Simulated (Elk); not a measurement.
# Electronic structure of magnetic KTiS2

How do the spin channels of KTiS2 fill?

Calculated with Elk 11.2.3 (patched build); PBE; all-electron APW+lo, Dirac cores, scalar-relativistic bands.

### 1. The structure

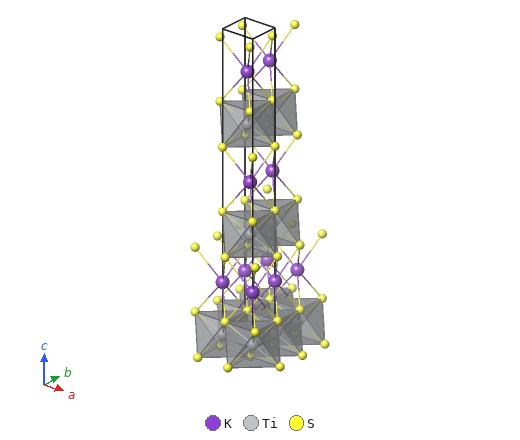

Start, viewed from a free direction; potassium purple, titanium light grey, sulfur yellow. 1×2×1 cells are drawn. This picture shows the conventional cell, with its axes. Bonds to atoms that aren't drawn are left out. Some periodic images of atoms are drawn too.

The cell comes from a database of computed structures and need not be the stable phase.

### 2. Ground-state run

Bands and densities of states are read from a converged potential, so the magnetic state comes first.

This is the lowest of the starts that converged (ferro +).

The last three numbers of an atom's line are a seed field in its sphere. It points against the wanted moment and shrinks by the factor reducebf each loop.

Contents of elk.in:

```
tasks
  0

xctype
  20

rgkmax
  7.0

nempty
  12

swidth
  0.005

reducebf
  0.6

epsengy
  1e-05

maxscl
  100

lmaxi
  2

nrmtscf
  0.5

spinpol
  .true.

sppath
  './'

avec
  3.44881106782 1.99117199832 13.93064281268
  -3.44881106782 1.99117199832 13.93064281268
  0.00000000000 -3.98234399683 13.93064281268

atoms
  3
  'K.in'
  1
  0.8183310000 0.8183310000 0.8183310000   0.000000 0.000000 0.000000
  'Ti.in'
  1
  0.9868010000 0.9868010000 0.9868010000   0.000000 0.000000 -0.150000
  'S.in'
  2
  0.3821880000 0.3821880000 0.3821880000   0.000000 0.000000 0.000000
  0.5906790000 0.5906790000 0.5906790000   0.000000 0.000000 0.000000

ngridk
  6 6 6
```

Started as:

```console
$ OMP_NUM_THREADS=2 elk
```

Numbers of over 12 decimals in the logs are rounded to 6 here.

Log:

```text
┌─────────────────────────┐
│ Elk code version 11.2.3 │
└─────────────────────────┘

All units are atomic (Hartree, Bohr, etc.)

┌─────────────────────────────────────────────────┐
│ Ground-state run starting from atomic densities │
└─────────────────────────────────────────────────┘

Lattice vectors :
   3.448811068       1.991171998       13.93064281
  -3.448811068       1.991171998       13.93064281
   0.000000000      -3.982343997       13.93064281

Species : 1 (K)
 parameters loaded from : K.in
 name : potassium
 nuclear charge    :   -19.00000000
 electronic charge :    19.00000000
 atomic mass :    71271.84090
 muffin-tin radius :    2.400000000
 number of radial points in muffin-tin :    249
 inner part over the whole radius :   0.9584816002E-02
 number on inner part of muffin-tin    :    171
 approximate nuclear radius :   0.6514746337E-04
 number of mesh points to nuclear radius :     73
 atomic positions (lattice), magnetic fields (Cartesian) :
  1 :   0.00000000  0.00000000  0.00000000    0.00000000  0.00000000  0.00000000

Species : 2 (Ti)
 parameters loaded from : Ti.in
 name : titanium
 nuclear charge    :   -22.00000000
 electronic charge :    22.00000000
 atomic mass :    87256.20317
 muffin-tin radius :    2.400000000
 number of radial points in muffin-tin :    249
 inner part over the whole radius :   0.9944359146E-02
 number on inner part of muffin-tin    :    172
 approximate nuclear radius :   0.6805665174E-04
 number of mesh points to nuclear radius :     74
 atomic positions (lattice), magnetic fields (Cartesian) :
  1 :   0.16847000  0.16847000  0.16847000    0.00000000  0.00000000 -0.15000000

Species : 3 (S)
 parameters loaded from : S.in
 name : sulphur
 nuclear charge    :   -16.00000000
 electronic charge :    16.00000000
 atomic mass :    58450.91931
 muffin-tin radius :    2.200000000
 number of radial points in muffin-tin :    197
 inner part over the whole radius :   0.9856516147E-02
 number on inner part of muffin-tin    :    135
 approximate nuclear radius :   0.6195814986E-04
 number of mesh points to nuclear radius :     56
 atomic positions (lattice), magnetic fields (Cartesian) :
  1 :   0.56385700  0.56385700  0.56385700    0.00000000  0.00000000  0.00000000
  2 :   0.77234800  0.77234800  0.77234800    0.00000000  0.00000000  0.00000000

Total number of atoms per unit cell :    4
Total muffin-tin volume :    205.0161478
 ratio of muffin-tin to unit cell volume :   0.3571802870

Spin treatment :
 spin-polarised
 global magnetic field (Cartesian) :    0.000000000       0.000000000       0.000000000
 collinear magnetisation in z-direction

Number of Bravais lattice symmetries :   12
Number of crystal symmetries         :    6
Crystal has no inversion symmetry
Complex Hermitian eigensolver will be used

k-point grid :      6     6     6
k-point offset :    0.000000000       0.000000000       0.000000000
k-point set is reduced with full crystal symmetry group
Total number of k-points :       56

Muffin-tin radius times maximum |G+k| :    7.000000000
 using average radius
Maximum |G+k| for APW functions       :    3.043478261
Maximum (1/2)|G+k|²                   :    4.631379962
Maximum |G| for potential and density :    12.00000000
Constant for pseudocharge density :    7
 order of it for each species :   14  14  14
 order of it for pair densities of each species (exact exchange by exxq0 0: 14) :   11  11   8
Radial integration step length :    1

G-vector grid sizes :     56    56    56
Number of G-vectors :    16757

Maximum angular momentum used for
 APW functions            :    8
 outer part of muffin-tin :    6
 inner part of muffin-tin :    2

Number of empty states         :     48
Total number of valence states :    130
Total number of core states    :     40

Third-order local-orbitals added for an l without core states : T
Total number of local-orbitals :     36

Exchange-correlation functional :     20     0     0
 Perdew-Burke-Ernzerhof, Phys. Rev. Lett. 77, 3865 (1996)
 gradient requirement :    1
 generalised gradient approximation (GGA)

Smearing type :    3
 Fermi-Dirac
Smearing width :   0.5000000000E-02
Effective electronic temperature (K) :    1578.875124

Mixing type :    3
 Broyden mixing, J. Phys. A: Math. Gen. 17, L317 (1984)

Kohn-Sham potential initialised from atomic data

┌──────────────────────────────┐
│ Self-consistent loop started │
└──────────────────────────────┘

┌─────────────────┐
│ Loop number : 1 │
└─────────────────┘

Energies :
 Fermi                       :     0.109148
 sum of occupied eigenvalues :     -1300.7967739569
 electron kinetic            :      2269.0852712871
 core electron kinetic       :      2140.3761299030
 Coulomb                     :     -4397.4325383817
 Coulomb potential           :     -3400.4586900313
 nuclear-nuclear             :     -345.96749150070
 electron-nuclear            :     -4711.3410610060
 Hartree                     :      659.87601412497
 Madelung                    :     -2697.2031933661
 xc potential                :     -169.39447797498
 xc effective B-field        :    -0.15606759706506E-01
 external B-field            :      0.000000
 exchange                    :     -123.98066389516
 correlation                 :     -2.975639
 electron entropic           :    -0.38478521361046E-02
 total energy                :     -2255.3074176210
 (external B-field energy excluded from total)

Density of states at Fermi energy :    45.61326561
 (states/Hartree/unit cell)

Estimated indirect band gap :   0.2564290820E-02
 from k-point 42 to k-point 1
Estimated direct band gap   :   0.5548916400E-02
 at k-point 42

Charges :
 core                        :    40.00000000
 valence                     :    33.00000000
 interstitial                :    5.896191168
 muffin-tins (core leakage)
  species : 1 (K)
   atom 1                    :    17.56542864     ( -0.4616359565E-04)
  species : 2 (Ti)
   atom 1                    :    19.91953736     ( -0.4719391049E-04)
  species : 3 (S)
   atom 1                    :    14.81677016     ( -0.4313990154E-04)
   atom 2                    :    14.80207266     ( -0.4321783620E-04)
 total in muffin-tins        :    67.10380883
 total calculated charge     :    72.99934271
 total charge                :    73.00000000
 error                       :   0.6572907765E-03

Moments :
 interstitial                :   0.1882013978
 muffin-tins
  species : 1 (K)
   atom 1                    :   0.2140900556E-02
  species : 2 (Ti)
   atom 1                    :   0.7949250828
  species : 3 (S)
   atom 1                    :  -0.2049193897E-01
   atom 2                    :  -0.2381293795E-01
 total in muffin-tins        :   0.7527611065
 total moment                :   0.9409625043

[... earlier loops left out ...]

┌──────────────────┐
│ Loop number : 22 │
└──────────────────┘

Energies :
 Fermi                       :     0.213047
 sum of occupied eigenvalues :     -1293.2900189981
 electron kinetic            :      2270.1849943133
 core electron kinetic       :      2139.7434398367
 Coulomb                     :     -4397.7088700779
 Coulomb potential           :     -3399.1277445438
 nuclear-nuclear             :     -345.96749150070
 electron-nuclear            :     -4713.1786862157
 Hartree                     :      661.43730763844
 Madelung                    :     -2698.1449978060
 xc potential                :     -164.33957734115
 xc effective B-field        :    -0.76912969454046E-02
 external B-field            :      0.000000
 exchange                    :     -124.02265620210
 correlation                 :     -2.980498
 electron entropic           :    -0.51260661401009E-02
 total energy                :     -2254.5321557769
 (external B-field energy excluded from total)

Density of states at Fermi energy :    62.01774516
 (states/Hartree/unit cell)

Estimated indirect band gap :   0.5762131689E-03
 from k-point 49 to k-point 42
Estimated direct band gap   :   0.1041577648E-01
 at k-point 51

Charges :
 core                        :    40.00000000
 valence                     :    33.00000000
 interstitial                :    5.952617289
 muffin-tins (core leakage)
  species : 1 (K)
   atom 1                    :    17.63081373     ( -0.4616317651E-04)
  species : 2 (Ti)
   atom 1                    :    20.23855224     ( -0.4719392981E-04)
  species : 3 (S)
   atom 1                    :    14.59453530     ( -0.4231068522E-04)
   atom 2                    :    14.58348144     ( -0.4242681995E-04)
 total in muffin-tins        :    67.04738271
 total calculated charge     :    72.99937161
 total charge                :    73.00000000
 error                       :   0.6283858041E-03

Moments :
 interstitial                :   0.1366381401
 muffin-tins
  species : 1 (K)
   atom 1                    :   0.2347371794E-02
  species : 2 (Ti)
   atom 1                    :   0.5430288106
  species : 3 (S)
   atom 1                    :  -0.1079874196E-01
   atom 2                    :  -0.1310542459E-01
 total in muffin-tins        :   0.5214720159
 total moment                :   0.6581101560

┌──────────────────────────────┐
│ Self-consistent loop stopped │
└──────────────────────────────┘

Wrote STATE.OUT
```

Wall time 2.9 min (2 threads of Arm Neoverse V2, shared host); peak memory 0.17 GiB.

Spin moment in the muffin-tin sphere by atom:

```
atom  spin moment in the muffin-tin sphere (μB)
  K1                                      0.002
 Ti2                                      0.543
  S3                                     -0.011
  S4                                     -0.013
```

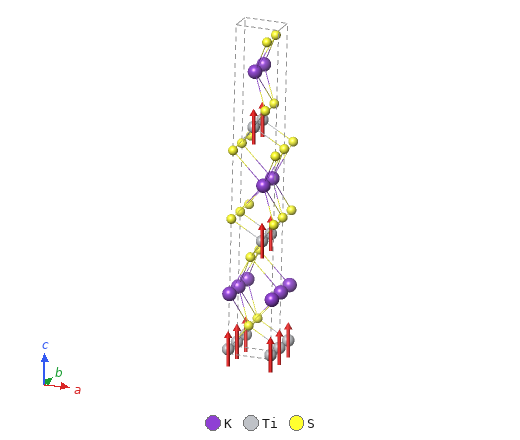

Spin moment in the muffin-tin sphere as arrows, the longest 0.543 μB. Up and down stand for the sign. Arrows give size and sign along the axis of quantisation, drawn up and down the page. Bonds to atoms that aren't drawn are left out. 1×2×1 conventional cells are drawn. Some periodic images of atoms are drawn too.

Numbers from this step:

```yaml
density_of_states_at_the_fermi_level: 2.279 states/eV/cell
moment_between_the_spheres: 0.1366 μB
magnetization: 0.6581 μB
final_state: ferromagnetic
```

### 3. Levels along a path and on the mesh

The potential is kept. Point names follow a standard table for this cell's lattice and can differ from other conventions. The density of states is interpolated from the levels on the mesh (so its value at the Fermi level can differ from the smeared one of the ground-state run), and the bands are solved anew along a path of special points.

Edit elk.in of step 2 so:

```diff
@@ -1,3 +1,7 @@
 tasks
-  0
+  10
+  20
+  15
+  33
+  73
 
@@ -48,3 +52,3 @@
   1
-  0.9868010000 0.9868010000 0.9868010000   0.000000 0.000000 -0.150000
+  0.9868010000 0.9868010000 0.9868010000   0.000000 0.000000 -0.000150
   'S.in'
@@ -56 +60,22 @@
   6 6 6
+
+wplot
+  300 60 1
+  -0.35000 0.25000
+
+plot1d
+  7 84
+  0.00000000 0.00000000 0.00000000
+  -0.50000000 -0.50000000 -0.50000000
+  -0.50000000 -0.18028688 -0.81971312
+  -0.18028688 0.18028688 -0.50000000
+  0.00000000 0.00000000 -0.50000000
+  0.00000000 0.00000000 0.00000000
+  0.00000000 0.34014344 -0.34014344
+
+plot3d
+  0 0 0
+  1 0 0
+  0 1 0
+  0 0 1
+  39 39 39
```

Started as:

```console
$ OMP_NUM_THREADS=2 elk
```

Log:

```text
┌─────────────────────────────────┐
│ Elk code version 11.2.3 started │
└─────────────────────────────────┘

Info(readinput): the functional depends on the density's gradient
 twice the muffin-tin radial points are taken where nrmtscf is not given

┌───────────────────┐
│ Current task : 10 │
└───────────────────┘

Info(findsymcrys): atomic basis shift (lattice) :
  0.1816690000      0.1816690000      0.1816690000
See GEOMETRY.OUT for new atomic positions

Info(writedos):
 Total density of states written to TDOS.OUT

 Partial density of states written to PDOS_Sss_Aaaaa.OUT
 for all species and atoms

 Spin-quantisation axis :    0.000000000       0.000000000       1.000000000

 Eigenvalues of a random matrix symmetrised with the site
 symmetries in the Yₗₘ basis written to ELMIREP.OUT for all
 species and atoms. Degenerate eigenvalues correspond to
 irreducible representations of each site symmetry group

 Interstitial density of states written to IDOS.OUT

 Fermi energy is at zero in plots

 DOS units are states/Hartree/unit cell

┌───────────────────┐
│ Current task : 20 │
└───────────────────┘

Info(bandstr):
 Band structure plot written to BAND.OUT

 Fermi energy is at zero in plot

 Vertex location lines written to BANDLINES.OUT

┌───────────────────┐
│ Current task : 15 │
└───────────────────┘

Info(writelsj):
 muffin-tin L, S and J expectation values written to LSJ.OUT

┌───────────────────┐
│ Current task : 33 │
└───────────────────┘

Info(rhoplot): 3D density plot written to RHO3D.OUT

┌───────────────────┐
│ Current task : 73 │
└───────────────────┘

Info(vecplot):
 3D magnetisation density written to MAG3D.OUT

┌──────────────────┐
│ Elk code stopped │
└──────────────────┘
```

Run time: 46 s. Hardware: 2 threads; peak memory 0.15 GiB.

The electronic bands at the labelled points (eV, zero at the Fermi level; # counts the bands kept):

```
point  up #6  up #7  up #8  up #9  down #6  down #7  down #8  down #9
    Γ  -1.49  -0.23  -0.23  -0.02    -1.50     0.37     0.37     0.46
    T  -1.48  -0.23  -0.23   0.38    -1.49     0.36     0.36     0.97
   H2  -3.39   0.16   0.57   0.64    -3.33     0.77     1.11     1.19
   H0  -3.39   0.16   0.57   0.64    -3.33     0.77     1.11     1.19
    L  -2.78  -0.57   0.56   0.78    -2.76    -0.06     1.14     1.39
    Γ  -1.49  -0.23  -0.23  -0.02    -1.50     0.37     0.37     0.46
   S0  -3.40   0.16   0.58   0.63    -3.34     0.77     1.12     1.18
```

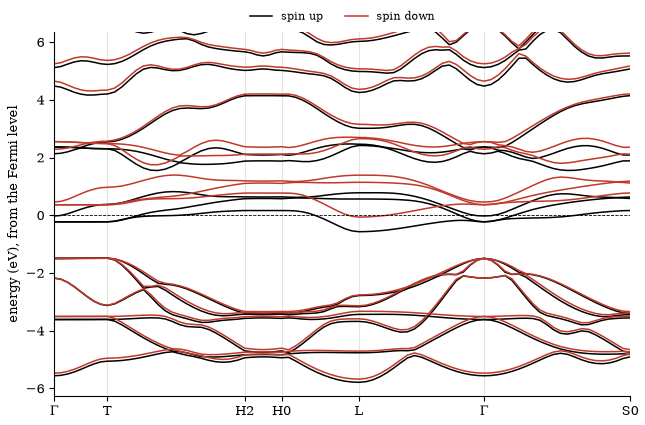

Electronic bands along the path; the two colours are the two spins.

The density of states has structure finer than the step of the table below, so its rows give means over 1 eV, whole bins alone (the curve runs from -9.52 to 6.75 eV). Peaks (eV: height): up -4.7: 3.68, -3.5: 4.04, 0.7: 5.16, 2.3: 3.81; down -4.7: 3.71, -3.5: 4.05, 1.0: 4.23, 1.3: 4.77; K1 p up 3.6: 0.0503, 4.9: 0.0638, 5.5: 0.0342, 6.2: 0.0536; K1 p down 3.6: 0.0518, 5.0: 0.0655, 5.6: 0.035, 6.3: 0.0491; Ti2 d up -0.2: 2.42, 0.7: 4.13, 1.9: 2.10, 2.3: 2.42.

The density of states by energy, zero at the Fermi level; means over each step; 7 of 8 lines; values in states/eV/cell:

```
energy (eV)      up     down  K1 p up  K1 p down  Ti2 d up  Ti2 d down  S3 p up
         -7       0        0        0          0         0           0        0
         -6  0.0283  0.00567   1.5e-4     2.9e-5   0.00165      2.8e-4  0.00619
         -5    1.76     1.72   0.0122     0.0119     0.109      0.0893    0.398
         -4    1.69     1.47   0.0118     0.0114     0.266       0.191    0.412
         -3    2.04     2.28   0.0120     0.0131     0.196       0.223    0.517
         -2   0.481    0.532  0.00207    0.00237    0.0272      0.0221    0.136
         -1  0.0131   1.6e-4   2.9e-5          0   0.00810           0   4.2e-4
          0    1.65    0.907  0.00239    0.00167      1.16       0.597   0.0533
          1    1.33     2.09  0.00171    0.00312      1.06        1.60   0.0366
          2    2.00     1.49   0.0107    0.00858      1.21       0.891    0.123
          3   0.575    0.960   0.0118     0.0106    0.0700       0.409   0.0272
          4   0.438    0.556   0.0150     0.0178    0.0428      0.0739   0.0141
          5    1.41     1.26   0.0303     0.0280    0.0473      0.0483   0.0305
          6    1.55     1.62   0.0208     0.0227    0.0688      0.0785   0.0601
```

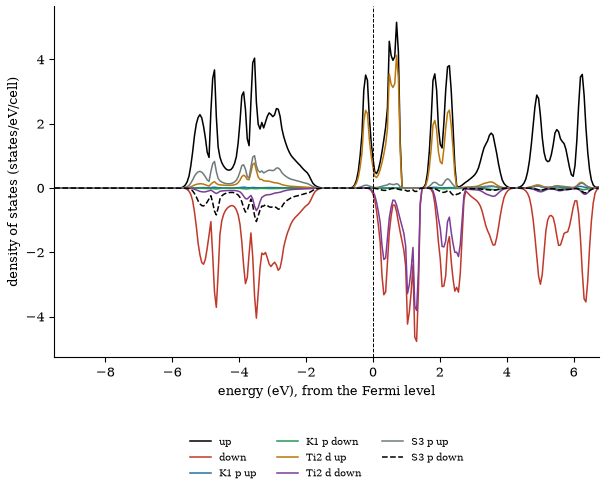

Density of states against energy. Down spins are drawn negative.

### 4. Summary of results

```yaml
state: ferromagnetic
largest_moment: 0.543 μB
```

In words: Right at the Fermi level (the table gives means over its steps) the density of states is 0.94 states/eV a cell for spin up and 0.18 for spin down. Within the window shown, the centres of the Ti2 d states of the two spins lie 0.49 eV apart, a rough measure of the splitting of the spins. The state is the lowest of the starts that converged; no opposed start was among them. These are Kohn–Sham levels without spin–orbit coupling. With a GGA and lmaxo under 10 this build's totals carry angular errors that reach some ten meV an atom in oxides, so smaller differences are in doubt.

[Logs and program files are shortened in this print: banners, set-up blocks, solver, clock and traceback lines can be left out without a mark of their own.]

[Logs are printed without paths, hosts, clocks, repeated set-up lines and the standing remarks that a program may print on its own settings, such as how far it seeks lower states.]

[Hosts, paths, dates, database ids (printed as entryN), source tags and the programs' standing remarks are cut or masked in the printed files.]

[Where a cell is said to come from a database of computed structures, the database is the Materials Project.]
